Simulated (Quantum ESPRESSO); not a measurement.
## TiAg: band-structure run (part 1 of 3)

- system: TiAg (P4/nmm, 4 atoms in the cell)
- method: Kohn-Sham DFT of a periodic cell, PBEsol, GBRV 1.5 PBEsol, no spin polarisation (Quantum ESPRESSO 7.5)

The structure derives from a Materials Project entry.

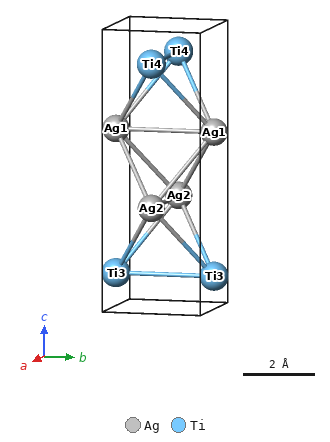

Figure 1. The structure as given in the input (ball-and-stick view of the cell of the calculation, seen slightly off an axis; atoms are numbered from 1 in the order of the input). An atom can appear more than once, as a periodic image. Near neighbours in the periodic cell (some may lie outside the picture): Ag has 8 Ag at 2.90 to 2.91 Å and 4 Ti at 2.93 Å; Ti has 4 Ag at 2.93 Å and 8 Ti at 2.79 to 2.90 Å.

## Input
```
&CONTROL
  calculation = 'scf'
  prefix = 'pwscf'
  outdir = './tmp'
  pseudo_dir = './pseudo'
  tprnfor = .true.
  tstress = .true.
  disk_io = 'low'
/
&SYSTEM
  ibrav = 0
  celldm(1) = 8
  nat = 4
  ntyp = 2
  ecutwfc = 56
  ecutrho = 448
  nbnd = 42
  occupations = 'smearing'
  smearing = 'fd'
  degauss = 0.00367493
/
&ELECTRONS
  conv_thr = 8d-10
  electron_maxstep = 120
  mixing_beta = 0.5
/
ATOMIC_SPECIES
Ag   107.8682 ag_pbesol_v1.4.uspp.F.UPF
Ti    47.8670 ti_pbesol_v1.4.uspp.F.UPF
CELL_PARAMETERS alat
  0.6859262195562   0.0000000000000   0.0000000000000
  0.0000000000000   0.6859262195562   0.0000000000000
  0.0000000000000   0.0000000000000   1.9210726488302
ATOMIC_POSITIONS crystal
Ag     0.5000000000    0.0000000000    0.6267486000
Ag     0.0000000000    0.5000000000    0.3732514000
Ti     0.5000000000    0.0000000000    0.1165120000
Ti     0.0000000000    0.5000000000    0.8834880000
K_POINTS automatic
9 9 4 0 0 0
```

## File bands.in
```
&CONTROL
  calculation = 'bands'
  prefix = 'pwscf'
  outdir = './tmp'
  pseudo_dir = './pseudo'
  disk_io = 'low'
  verbosity = 'high'
/
&SYSTEM
  ibrav = 0
  celldm(1) = 8
  nat = 4
  ntyp = 2
  ecutwfc = 56
  ecutrho = 448
  nbnd = 42
  occupations = 'smearing'
  smearing = 'fd'
  degauss = 0.00367493
/
&ELECTRONS
  conv_thr = 1d-08
  electron_maxstep = 120
  mixing_beta = 0.5
  diago_full_acc = .true.
  startingwfc = 'random'
/
ATOMIC_SPECIES
Ag   107.8682 ag_pbesol_v1.4.uspp.F.UPF
Ti    47.8670 ti_pbesol_v1.4.uspp.F.UPF
CELL_PARAMETERS alat
  0.6859262195562   0.0000000000000   0.0000000000000
  0.0000000000000   0.6859262195562   0.0000000000000
  0.0000000000000   0.0000000000000   1.9210726488302
ATOMIC_POSITIONS crystal
Ag     0.5000000000    0.0000000000    0.6267486000
Ag     0.0000000000    0.5000000000    0.3732514000
Ti     0.5000000000    0.0000000000    0.1165120000
Ti     0.0000000000    0.5000000000    0.8834880000
K_POINTS crystal
60
 0.0000000000  0.0000000000  0.0000000000 1
 0.0000000000  0.0714285714  0.0000000000 1
 0.0000000000  0.1428571429  0.0000000000 1
 0.0000000000  0.2142857143  0.0000000000 1
 0.0000000000  0.2857142857  0.0000000000 1
 0.0000000000  0.3571428571  0.0000000000 1
 0.0000000000  0.4285714286  0.0000000000 1
 0.0000000000  0.5000000000  0.0000000000 1
 0.0714285714  0.5000000000  0.0000000000 1
 0.1428571429  0.5000000000  0.0000000000 1
 0.2142857143  0.5000000000  0.0000000000 1
 0.2857142857  0.5000000000  0.0000000000 1
 0.3571428571  0.5000000000  0.0000000000 1
 0.4285714286  0.5000000000  0.0000000000 1
 0.5000000000  0.5000000000  0.0000000000 1
 0.4500000000  0.4500000000  0.0000000000 1
 0.4000000000  0.4000000000  0.0000000000 1
 0.3500000000  0.3500000000  0.0000000000 1
 0.3000000000  0.3000000000  0.0000000000 1
 0.2500000000  0.2500000000  0.0000000000 1
 0.2000000000  0.2000000000  0.0000000000 1
 0.1500000000  0.1500000000  0.0000000000 1
 0.1000000000  0.1000000000  0.0000000000 1
 0.0500000000  0.0500000000  0.0000000000 1
 0.0000000000  0.0000000000  0.0000000000 1
 0.0000000000  0.0000000000  0.2500000000 1
 0.0000000000  0.0000000000  0.5000000000 1
 0.0000000000  0.0714285714  0.5000000000 1
 0.0000000000  0.1428571429  0.5000000000 1
 0.0000000000  0.2142857143  0.5000000000 1
 0.0000000000  0.2857142857  0.5000000000 1
 0.0000000000  0.3571428571  0.5000000000 1
 0.0000000000  0.4285714286  0.5000000000 1
 0.0000000000  0.5000000000  0.5000000000 1
 0.0625000000  0.5000000000  0.5000000000 1
 0.1250000000  0.5000000000  0.5000000000 1
 0.1875000000  0.5000000000  0.5000000000 1
 0.2500000000  0.5000000000  0.5000000000 1
 0.3125000000  0.5000000000  0.5000000000 1
 0.3750000000  0.5000000000  0.5000000000 1
 0.4375000000  0.5000000000  0.5000000000 1
 0.5000000000  0.5000000000  0.5000000000 1
 0.4583333333  0.4583333333  0.5000000000 1
 0.4166666667  0.4166666667  0.5000000000 1
 0.3750000000  0.3750000000  0.5000000000 1
 0.3333333333  0.3333333333  0.5000000000 1
 0.2916666667  0.2916666667  0.5000000000 1
 0.2500000000  0.2500000000  0.5000000000 1
 0.2083333333  0.2083333333  0.5000000000 1
 0.1666666667  0.1666666667  0.5000000000 1
 0.1250000000  0.1250000000  0.5000000000 1
 0.0833333333  0.0833333333  0.5000000000 1
 0.0416666667  0.0416666667  0.5000000000 1
 0.0000000000  0.0000000000  0.5000000000 1
 0.0000000000  0.5000000000  0.0000000000 1
 0.0000000000  0.5000000000  0.2500000000 1
 0.0000000000  0.5000000000  0.5000000000 1
 0.5000000000  0.5000000000  0.0000000000 1
 0.5000000000  0.5000000000  0.2500000000 1
 0.5000000000  0.5000000000  0.5000000000 1
```

Launch command:
```bash
OMP_NUM_THREADS=1 mpirun -n 2 pw.x -nk 2 -in pw.in > pw.out
OMP_NUM_THREADS=1 mpirun -n 2 pw.x -nk 2 -in bands.in > bands.out
```

## Log
```
This program is part of the open-source Quantum ESPRESSO suite
     for quantum simulation of materials; please cite
         "P. Giannozzi et al., J. Phys.:Condens. Matter 21 395502 (2009);
         "P. Giannozzi et al., J. Phys.:Condens. Matter 29 465901 (2017);
         "P. Giannozzi et al., J. Chem. Phys. 152 154105 (2020);
          URL
     in publications or presentations arising from this work. More details at

     Message from routine setup:
     using ibrav=0 with symmetry is DISCOURAGED, use correct ibrav instead

     K-points division:     npool     =       2
     Subspace diagonalization in iterative solution of the eigenvalue problem:
     a serial algorithm will be used

     G-vector sticks info
     --------------------
     sticks:   dense  smooth     PW     G-vecs:    dense   smooth      PW
     Sum        1085     545    161                74163    26129    4353

     Using Slab Decomposition

     bravais-lattice index     =            0
     lattice parameter (alat)  =       8.0000  a.u.
     unit-cell volume          =     462.7736 (a.u.)^3
     number of atoms/cell      =            4
     number of atomic types    =            2
     number of electrons       =        62.00
     number of Kohn-Sham states=           42
     kinetic-energy cutoff     =      56.0000  Ry
     charge density cutoff     =     448.0000  Ry
     scf convergence threshold =      8.0E-10
     mixing beta               =       0.5000
     number of iterations used =            8  plain     mixing
     Exchange-correlation= SLA  PW   PSX  PSC
                           (   1   4  10   8   0   0   0)

     celldm(1)=   8.000000  celldm(2)=   0.000000  celldm(3)=   0.000000
     celldm(4)=   0.000000  celldm(5)=   0.000000  celldm(6)=   0.000000

     crystal axes: (cart. coord. in units of alat)
               a(1) = (   0.685926   0.000000   0.000000 )
               a(2) = (   0.000000   0.685926   0.000000 )
               a(3) = (   0.000000   0.000000   1.921073 )

     reciprocal axes: (cart. coord. in units 2 pi/alat)
               b(1) = (  1.457883  0.000000  0.000000 )
               b(2) = (  0.000000  1.457883  0.000000 )
               b(3) = (  0.000000  0.000000  0.520543 )

     PseudoPot. # 1 for Ag read from file:
     ag_pbesol_v1.4.uspp.F.UPF
     Pseudo is Ultrasoft + core correction, Zval = 19.0
     Generated by new atomic code, or converted to UPF format
     Using radial grid of  887 points,  6 beta functions with:
                l(1) =   0
                l(2) =   0
                l(3) =   1
                l(4) =   1
                l(5) =   2
                l(6) =   2
     Q(r) pseudized with  6 coefficients,  rinner =    1.300   1.300   1.300
                                                       1.300   1.300

     PseudoPot. # 2 for Ti read from file:
     ti_pbesol_v1.4.uspp.F.UPF
     Pseudo is Ultrasoft + core correction, Zval = 12.0
     Generated by new atomic code, or converted to UPF format
     Using radial grid of  851 points,  6 beta functions with:
                l(1) =   0
                l(2) =   0
                l(3) =   1
                l(4) =   1
                l(5) =   2
                l(6) =   2
     Q(r) pseudized with  6 coefficients,  rinner =    1.000   1.000   1.000
                                                       1.000   1.000

     atomic species   valence    mass     pseudopotential
     Ag               19.00   107.86820     Ag( 1.00)
     Ti               12.00    47.86700     Ti( 1.00)

     16 Sym. Ops., with inversion, found ( 8 have fractional translation)

   Cartesian axes

     site n.     atom                  positions (alat units)
         1        Ag     tau(   1) = (   0.3429631   0.0000000   1.2040296  )
         2        Ag     tau(   2) = (   0.0000000   0.3429631   0.7170431  )
         3        Ti     tau(   3) = (   0.3429631   0.0000000   0.2238280  )
         4        Ti     tau(   4) = (   0.0000000   0.3429631   1.6972446  )

     number of k points=    45  Fermi-Dirac smearing, width (Ry)=  0.0037
                       cart. coord. in units 2pi/alat
        k(    1) = (   0.0000000   0.0000000   0.0000000), wk =   0.0061728
        k(    2) = (   0.0000000   0.0000000   0.1301356), wk =   0.0123457
        k(    3) = (   0.0000000   0.0000000  -0.2602713), wk =   0.0061728
        k(    4) = (   0.0000000   0.1619870   0.0000000), wk =   0.0246914
        k(    5) = (   0.0000000   0.1619870   0.1301356), wk =   0.0493827
        k(    6) = (   0.0000000   0.1619870  -0.2602713), wk =   0.0246914
        k(    7) = (   0.0000000   0.3239739   0.0000000), wk =   0.0246914
        k(    8) = (   0.0000000   0.3239739   0.1301356), wk =   0.0493827
        k(    9) = (   0.0000000   0.3239739  -0.2602713), wk =   0.0246914
        k(   10) = (   0.0000000   0.4859609   0.0000000), wk =   0.0246914
        k(   11) = (   0.0000000   0.4859609   0.1301356), wk =   0.0493827
        k(   12) = (   0.0000000   0.4859609  -0.2602713), wk =   0.0246914
        k(   13) = (   0.0000000   0.6479479   0.0000000), wk =   0.0246914
        k(   14) = (   0.0000000   0.6479479   0.1301356), wk =   0.0493827
        k(   15) = (   0.0000000   0.6479479  -0.2602713), wk =   0.0246914
        k(   16) = (   0.1619870   0.1619870   0.0000000), wk =   0.0246914
        k(   17) = (   0.1619870   0.1619870   0.1301356), wk =   0.0493827
        k(   18) = (   0.1619870   0.1619870  -0.2602713), wk =   0.0246914
        k(   19) = (   0.1619870   0.3239739   0.0000000), wk =   0.0493827
        k(   20) = (   0.1619870   0.3239739   0.1301356), wk =   0.0987654
        k(   21) = (   0.1619870   0.3239739  -0.2602713), wk =   0.0493827
        k(   22) = (   0.1619870   0.4859609   0.0000000), wk =   0.0493827
        k(   23) = (   0.1619870   0.4859609   0.1301356), wk =   0.0987654
        k(   24) = (   0.1619870   0.4859609  -0.2602713), wk =   0.0493827
        k(   25) = (   0.1619870   0.6479479   0.0000000), wk =   0.0493827
        k(   26) = (   0.1619870   0.6479479   0.1301356), wk =   0.0987654
        k(   27) = (   0.1619870   0.6479479  -0.2602713), wk =   0.0493827
        k(   28) = (   0.3239739   0.3239739   0.0000000), wk =   0.0246914
        k(   29) = (   0.3239739   0.3239739   0.1301356), wk =   0.0493827
        k(   30) = (   0.3239739   0.3239739  -0.2602713), wk =   0.0246914
        k(   31) = (   0.3239739   0.4859609   0.0000000), wk =   0.0493827
        k(   32) = (   0.3239739   0.4859609   0.1301356), wk =   0.0987654
        k(   33) = (   0.3239739   0.4859609  -0.2602713), wk =   0.0493827
        k(   34) = (   0.3239739   0.6479479   0.0000000), wk =   0.0493827
        k(   35) = (   0.3239739   0.6479479   0.1301356), wk =   0.0987654
        k(   36) = (   0.3239739   0.6479479  -0.2602713), wk =   0.0493827
        k(   37) = (   0.4859609   0.4859609   0.0000000), wk =   0.0246914
        k(   38) = (   0.4859609   0.4859609   0.1301356), wk =   0.0493827
        k(   39) = (   0.4859609   0.4859609  -0.2602713), wk =   0.0246914
        k(   40) = (   0.4859609   0.6479479   0.0000000), wk =   0.0493827
        k(   41) = (   0.4859609   0.6479479   0.1301356), wk =   0.0987654
        k(   42) = (   0.4859609   0.6479479  -0.2602713), wk =   0.0493827
        k(   43) = (   0.6479479   0.6479479   0.0000000), wk =   0.0246914
        k(   44) = (   0.6479479   0.6479479   0.1301356), wk =   0.0493827
        k(   45) = (   0.6479479   0.6479479  -0.2602713), wk =   0.0246914

     Dense  grid:    74163 G-vectors     FFT dimensions: (  40,  40, 108)

     Smooth grid:    26129 G-vectors     FFT dimensions: (  30,  30,  75)

     Check: negative core charge=   -0.000004

     Initial potential from superposition of free atoms

     starting charge      58.9998, renormalised to      62.0000

     negative rho (up, down):  1.775E-03 0.000E+00
     Starting wfcs are   46 randomized atomic wfcs

     Self-consistent Calculation

     iteration #  1     ecut=    56.00 Ry     beta= 0.50
     Davidson diagonalization with overlap
     ethr =  1.00E-02,  avg # of iterations =  5.3

     total energy              =    -599.09266368 Ry
     estimated scf accuracy    <     341.11336926 Ry

     iteration #  2     ecut=    56.00 Ry     beta= 0.50
     Davidson diagonalization with overlap
     ethr =  1.00E-02,  avg # of iterations = 14.3

     total energy              =    -843.69845528 Ry
     estimated scf accuracy    <    1049.86835780 Ry

     iteration #  3     ecut=    56.00 Ry     beta= 0.50
     Davidson diagonalization with overlap
     ethr =  1.00E-02,  avg # of iterations =  6.8

     total energy              =    -812.44613766 Ry
     estimated scf accuracy    <     309.18340384 Ry

     iteration #  4     ecut=    56.00 Ry     beta= 0.50
     Davidson diagonalization with overlap
     ethr =  1.00E-02,  avg # of iterations =  4.6

     total energy              =    -832.83825524 Ry
     estimated scf accuracy    <      43.61825968 Ry

     iteration #  5     ecut=    56.00 Ry     beta= 0.50
     Davidson diagonalization with overlap
     ethr =  1.00E-02,  avg # of iterations =  1.8

     negative rho (up, down):  4.653E-04 0.000E+00

     total energy              =    -829.59889899 Ry
     estimated scf accuracy    <      29.98377608 Ry

     iteration #  6     ecut=    56.00 Ry     beta= 0.50
     Davidson diagonalization with overlap
     ethr =  1.00E-02,  avg # of iterations =  3.1

     negative rho (up, down):  2.326E-04 0.000E+00

     total energy              =    -830.90379866 Ry
     estimated scf accuracy    <       7.34138950 Ry

     iteration #  7     ecut=    56.00 Ry     beta= 0.50
     Davidson diagonalization with overlap
     ethr =  1.00E-02,  avg # of iterations =  1.0

     negative rho (up, down):  5.032E-04 0.000E+00

     total energy              =    -830.69551023 Ry
     estimated scf accuracy    <      12.89576339 Ry

     iteration #  8     ecut=    56.00 Ry     beta= 0.50
     Davidson diagonalization with overlap
     ethr =  1.00E-02,  avg # of iterations =  1.0

     negative rho (up, down):  9.869E-04 0.000E+00

     total energy              =    -829.32150316 Ry
     estimated scf accuracy    <      11.52103445 Ry

     iteration #  9     ecut=    56.00 Ry     beta= 0.50
     Davidson diagonalization with overlap
     ethr =  1.00E-02,  avg # of iterations =  2.1

     negative rho (up, down):  9.304E-04 0.000E+00

     total energy              =    -829.70671823 Ry
     estimated scf accuracy    <       2.15629546 Ry
```

Cost: the PBEsol band structure behind this (4 atoms in its input) took 1.8 min of wall time on 2 MPI ranks of Intel Xeon 6975P-C (Granite Rapids). The host was shared with other jobs.
